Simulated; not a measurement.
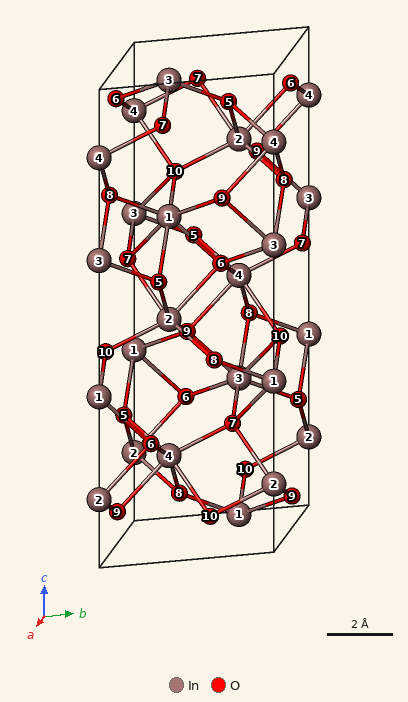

The structure as given in the input (ball-and-stick view of the cell 3 times as large as that of the calculation, set on its symmetry axes, seen slightly off an axis; atoms are numbered from 1 in the order of the input).

**Single-point calculation of In2O3**

- system: In2O3 (R-3c, 10 atoms in the cell)
- method: DFT PBEsol, scalar-relativistic, plane waves, PAW, no spin polarisation

The structure derives from an entry of the Crystallography Open Database. Figures and captions count atoms from 1; the log counts them from 0 in places.

## Input
```yaml
crystal:
  lattice:
    - [2.84785, 1.6442069641, 5.0867666667]
    - [-2.84785, 1.6442069641, 5.0867666667]
    - [0.0, -3.2884139282, 5.0867666667]
  atoms:
    - { symbol: In, position: [0.3574536553, 0.3574536553, 0.3574536553] }
    - { symbol: In, position: [0.1425463447, 0.1425463447, 0.1425463447] }
    - { symbol: In, position: [0.6425463447, 0.6425463447, 0.6425463447] }
    - { symbol: In, position: [0.8574536553, 0.8574536553, 0.8574536553] }
    - { symbol: O, position: [0.5458387896, 0.9541612104, 0.25] }
    - { symbol: O, position: [0.25, 0.5458387896, 0.9541612104] }
    - { symbol: O, position: [0.9541612104, 0.25, 0.5458387896] }
    - { symbol: O, position: [0.4541612104, 0.0458387896, 0.75] }
    - { symbol: O, position: [0.75, 0.4541612104, 0.0458387896] }
    - { symbol: O, position: [0.0458387896, 0.75, 0.4541612104] }
basis:
  ecutwfc: 520.0
kpoints:
  mp_grid: { grid: [6, 6, 6] }
hamiltonian:
  xc: pbesol
scf:
  occupations: { method: gaussian, width: 0.05 }
output:
  forces: true
  stress: true
  eigenvalues: true
  write_density: true
  write_potential: true
  elf: true
  volumetric_format: npy
```

Launch command:
```bash
dft run input.yaml --threads 2 --pin off --max-ram 4096MiB --backend cpu --events-out ev --progress --plain --runs-dir out
```

## Output
```
Engine: dft, x86_64-unknown-linux-gnu
Pseudopotentials: kind: paw
Pseudopotential: In, paw, valence charge 13, recommended cutoff 420 eV (normal), In.paw
Pseudopotential: O, paw, valence charge 6, recommended cutoff 420 eV (normal), O.paw
Functional definition: PBEsol
  exchange = pbesol_x
  correlation = pbesol_c
Crystal: 10 atoms, lattice volume = 142.911 Å³
Basis set: ecut = 520 eV, 3841 PW (Γ), exchange–correlation on 96×96×96 points (8 copies of the dense FFT grid, shifted against one another)
Bands: 54, of which v1, the nominal top of the filled ones, is band 44 counted from 1 (43 counted from 0)
Symmetry: 12 space group operations
Space group: R-3c (ITA 167), of the structure as read, at distance tolerance 5.2e-5 Å
k-points: 32 of 216
Non-local potential: In, projectors of the file, l = 0: 2, l = 1: 2, l = 2: 2, l = 3: 2
Non-local potential: O, projectors of the file, l = 0: 2, l = 1: 2, l = 2: 1
PAW form: soft (Blöchl's): semilocal exchange-correlation on the pseudo side does not see the compensation charge
PAW frozen core: In, regenerated for the run's functional, and the local potential with it (the file was generated under x = pbe(κ = 0.804, μ = 0.2195149727645171), c = pbe(β = 0.06672455060314922))
PAW frozen core: O, regenerated for the run's functional, and the local potential with it (the file was generated under x = pbe(κ = 0.804, μ = 0.2195149727645171), c = pbe(β = 0.06672455060314922))
PAW one-centre angular grid: In, 590 points (default); XC on 64 Gauss nodes
PAW one-centre angular grid: O, 110 points (default); XC on 64 Gauss nodes
Initial density: superposition of atomic densities (neutral atoms: chi_scale 0, normalization atom), corrected by the library's trained network
Initial wavefunctions: pseudopotential atomic-orbital guess
Functional: x = pbesol(κ = 0.804, μ = 0.12345679012345678), c = pbesol(β = 0.046)
SCF iter   1: F=—  HF=-25466.926407 eV  |F-HF|=—  |Δ(HF+E_count)|=         —  Δρ=1.69e-2  dr2=3.49e-1  ethr=1.77e-3  ⟨swp⟩=6.2  Hψ=6579  notcnv=0  defer=7
preconditioner: auto → Resta (q_TF=auto, 2.516 Å⁻¹)  ε∞=4.6  [insulator: Δε(μ)=0.211 eV  Ē_g=15.294 eV  σ=0.050 eV  W_gap=1.00  n_scr=34 (ndim 8)  ℏωp=29.1 eV  f_vac=0.033  D(μ)=0.01/eV (n_scr^D=0)  ε∞_Penn≈4.6]
SCF iter   2: F=—  HF=-25466.839703 eV  |F-HF|=—  |Δ(HF+E_count)|=   8.67e-2  Δρ=3.77e-3  dr2=1.00e-2  ethr=3.97e-4  ⟨swp⟩=2.0  Hψ=2628  notcnv=0  defer=174
SCF iter   3: F=—  HF=-25466.837216 eV  |F-HF|=—  |Δ(HF+E_count)|=   2.49e-3  Δρ=1.27e-3  dr2=1.51e-3  ethr=1.14e-5  ⟨swp⟩=3.0  Hψ=3065  notcnv=0  defer=174
SCF iter   4: F=—  HF=-25466.837060 eV  |F-HF|=—  |Δ(HF+E_count)|=   1.56e-4  Δρ=3.34e-4  dr2=1.51e-4  ethr=1.72e-6  ⟨swp⟩=2.0  Hψ=2060  notcnv=0  defer=174
SCF iter   5: F=—  HF=-25466.837088 eV  |F-HF|=—  |Δ(HF+E_count)|=   2.81e-5  Δρ=5.51e-5  dr2=6.14e-6  ethr=1.72e-7  ⟨swp⟩=2.5  Hψ=2939  notcnv=0  defer=174
SCF iter   6: F=—  HF=-25466.837120 eV  |F-HF|=—  |Δ(HF+E_count)|=   3.24e-5  Δρ=1.04e-5  dr2=2.32e-7  ethr=6.98e-9  ⟨swp⟩=2.0  Hψ=2158  notcnv=0  defer=174
SCF iter   7: F=-25466.837121 eV  HF=-25466.837121 eV  |F-HF|=1.44e-8  |Δ(HF+E_count)|=   1.86e-7  Δρ=3.09e-6  dr2=1.66e-8  ethr=1.14e-10  ⟨swp⟩=14.8  Hψ=12630  notcnv=0
SCF 1 converged in 7 iterations: F = -25466.837121 eV  dr2 = 1.66e-8
  greatest PAW one-centre occupation: 0.989 electrons in one spin orbital (limit 2), on the In atom at site 3 (counted from 0), in its partial waves of l = 2
SCF converged after 7 iterations
Free energy (F): -25466.837121 eV
Harris-Foulkes:  -25466.837121 eV  (|F-HF|=1.44e-8)
Internal energy: -25466.837121 eV  (E = F + TS)
E sigma→0 (E₀):  -25466.837121 eV
Fermi energy:    7.263075 eV
--- Per-component energies (eV) ---
  E_band       = -121.069756
  E_kinetic    = 2006.574335
  E_local      = -6270.784510  (includes V_loc(G=0)·N_el)
  E_nonlocal   = 1776.902066
  E_hartree    = 2382.726173
  E_xc         = -1277.470337
  E_vxc        = -944.171289  (∫ρ·V_xc dr)
  E_paw        = -17269.241828  (= ΣΔE_a)
  E_vpaw       = -1455.048560  (= ΣTr[D̂ρ^β])
  E_aug_tail   = 0.004498  (compensation charges beyond the density's cutoff)
  E_ewald      = -6816.702856
  E_core_change = 1.155337  (= ΣΔE_core)
  E_smearing   = -0.000000  (= −TS)
  E_closure    = 0.000000  (closes the sum)
  Σ components = -25466.837121   (vs F -25466.837121, Δ=0.00e0)
--- Forces (eV/Å), atoms counted from 1 ---
  atom   1  In     0.00000000     0.00000000    -0.25349069
  atom   2  In     0.00000000    -0.00000000     0.25349069
  atom   3  In    -0.00000000    -0.00000000     0.25349069
  atom   4  In    -0.00000000     0.00000000    -0.25349069
  atom   5  O      0.00751758     0.00000000    -0.00000000
  atom   6  O     -0.00375879     0.00651042    -0.00000000
  atom   7  O     -0.00375879    -0.00651042    -0.00000000
  atom   8  O     -0.00751758     0.00000000     0.00000000
  atom   9  O      0.00375879    -0.00651042     0.00000000
  atom  10  O      0.00375879     0.00651042     0.00000000
  max |Σ_I F_I| component: 1.66e-16 eV/Å
--- Stress (GPa, compression-positive) ---
      -14.760161      -0.000000      -0.000000
       -0.000000     -14.760161      -0.000000
       -0.000000      -0.000000     -14.813873
  P = ⅓ Tr σ = -14.7781 GPa (-147.781 kbar)
--- Band table (eV; the first three rows and the last of 32) ---
  k-point 0: bands = ["-9.8029", "-9.1070", "-9.1070", "-8.9383", "-8.9383", "-8.8912", "-5.2700", "-5.2700", "-5.1679", "-5.1622", "-5.1622", "-5.0683", "-5.0545", "-5.0545", "-5.0289", "-5.0289", "-4.9984", "-4.9984", "-4.9161", "-4.9161", "-4.9149", "-4.8994", "-4.6723", "-4.6723", "-4.1303", "-4.1303", "1.7609", "2.2258", "3.4867", "3.4867", "4.1514", "4.2586", "4.7535", "4.7535", "4.9888", "6.3508", "6.3508", "6.6201", "6.7439", "6.7439", "6.8450", "6.8450", "6.9530", "6.9530", "7.4497", "11.8837", "12.1743", "13.3897", "15.1789", "15.2075", "15.2075", "15.8888", "16.1011", "16.1011"]
  k-point 1: bands = ["-9.7423", "-9.0992", "-9.0956", "-8.9972", "-8.9509", "-8.9042", "-5.2566", "-5.2485", "-5.1837", "-5.1651", "-5.1472", "-5.0849", "-5.0511", "-5.0477", "-5.0377", "-5.0250", "-5.0036", "-4.9956", "-4.9331", "-4.9176", "-4.9140", "-4.8349", "-4.6946", "-4.6607", "-4.2129", "-4.1574", "1.8721", "2.2151", "3.1245", "3.8069", "3.9764", "4.5983", "4.7544", "5.0930", "5.3561", "5.5354", "6.2866", "6.3195", "6.5789", "6.5862", "6.7561", "6.8057", "6.9072", "7.0064", "8.4593", "12.0600", "12.1024", "13.1256", "14.2846", "15.0449", "15.6524", "15.7464", "16.4283", "16.5280"]
  k-point 2: bands = ["-9.5789", "-9.1513", "-9.0727", "-9.0616", "-8.9854", "-8.9483", "-5.2412", "-5.2172", "-5.1716", "-5.1568", "-5.1329", "-5.0994", "-5.0707", "-5.0570", "-5.0403", "-5.0346", "-4.9911", "-4.9778", "-4.9598", "-4.9156", "-4.9089", "-4.7788", "-4.6689", "-4.6234", "-4.3818", "-4.2561", "2.1485", "2.3889", "2.6773", "3.7891", "4.3595", "4.5494", "4.7808", "5.2514", "5.6342", "5.7136", "5.9489", "6.0112", "6.4229", "6.4339", "6.5072", "6.5705", "6.9408", "7.0507", "9.8066", "11.8920", "12.0564", "12.4319", "14.1649", "14.7295", "15.4405", "16.1446", "16.2768", "16.4730"]
  k-point 31: bands = ["-9.3696", "-9.3696", "-9.0246", "-9.0246", "-9.0246", "-9.0246", "-5.1961", "-5.1961", "-5.1907", "-5.1907", "-5.1907", "-5.1907", "-5.0704", "-5.0704", "-5.0704", "-5.0704", "-4.9272", "-4.9272", "-4.9272", "-4.9272", "-4.8447", "-4.8447", "-4.4528", "-4.4528", "-4.4528", "-4.4528", "2.4859", "2.4859", "3.5779", "3.5779", "4.4433", "4.4433", "4.4433", "4.4433", "5.3403", "5.3403", "6.0944", "6.0944", "6.0944", "6.0944", "6.8921", "6.8921", "6.8921", "6.8921", "10.5917", "10.5917", "13.0085", "13.0085", "14.6471", "14.6471", "15.8953", "15.8953", "15.8953", "15.8953"]
```

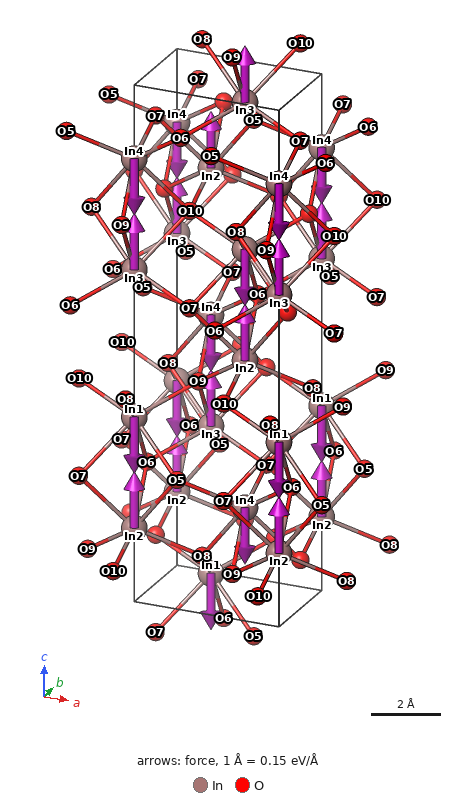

Forces on the atoms as pink arrows (ball-and-stick view of the cell 3 times as large as that of the calculation, set on its symmetry axes, seen slightly off an axis; bonded neighbours outside the cell are drawn too; atoms are numbered from 1 in the order of the input); the smallest are left out. The largest act on all 4 In atoms (0.25 eV/Å). The geometry is not a stationary point of this energy.

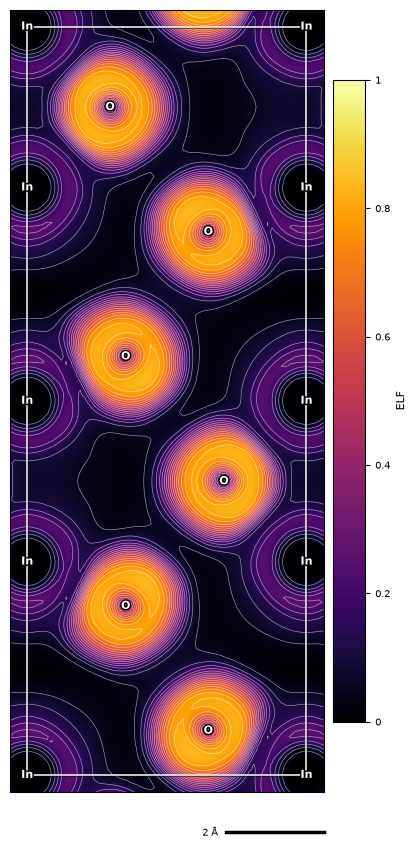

ELF on the (010) plane of the conventional cell. The section cuts through In and O sites. In–O (2.21 Å): the ELF is about 0.15 at the midpoint. In–O (2.35 Å): the ELF peaks at about 0.85 in the valence shell of O, 0.6 Å from its nucleus, and drops to about 0.15 between the two atoms. Core electrons are frozen (PAW), so the fields are smoothed inside the atomic spheres.

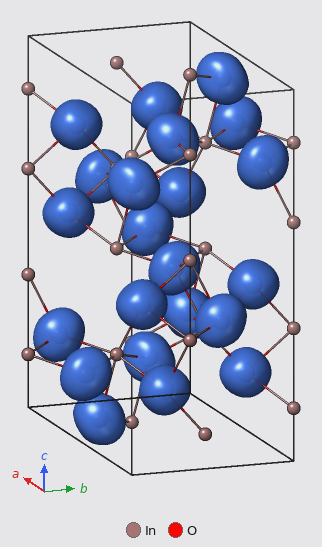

Isosurface of the electron localisation function at 0.65 (blue), seen at an oblique angle. Only the valence region is drawn (cores and ρ < 0.01 e/Å³ removed). Sticks mark near contacts. The outline is the cell set on symmetry axes. Values along the shortest contacts: In–O (2.21 Å): the ELF is about 0.15 at the midpoint. In–O (2.35 Å): the ELF peaks at about 0.85 in the valence shell of O, 0.6 Å from its nucleus, and drops to about 0.15 between the two atoms.

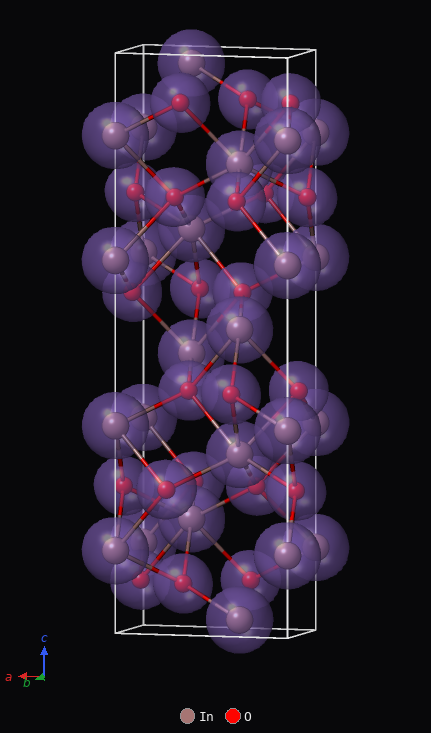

Isosurface of the valence pseudo-density at 0.8 e/Å³ (purple), seen at an oblique angle. Sticks mark near contacts. The outline is the cell set on symmetry axes. At this value the density breaks into separate islands; it holds about 70 % of the electrons treated as valence (semicore included). It is pinched off along the In–O (2.21 Å) and In–O (2.35 Å) contacts. On the grid the lowest density along these lines, outside the cores, is 0.48 e/Å³ (In–O, 2.21 Å) and 0.35 e/Å³ (In–O, 2.35 Å).

## Results in brief

```csv
quantity,value
outcome,converged
space group (tolerance 0.01 Å),R-3c (167)
electrons treated,88
free energy,−25466.8371 eV
Fermi energy,7.263 eV
gap on the k-point mesh,0.39 eV
pressure,−14.78 GPa
largest force (length of the vector),0.253 eV/Å
hardware,"2 threads of Intel Xeon @ 2.90GHz (Ice Lake), 16 GiB of memory available, shared host"
wall time,8.1 s (CPU time 16 s)
peak memory,0.68 GiB
```

The cell is under a tension of 14.8 GPa at this level, so it is not at its equilibrium volume.
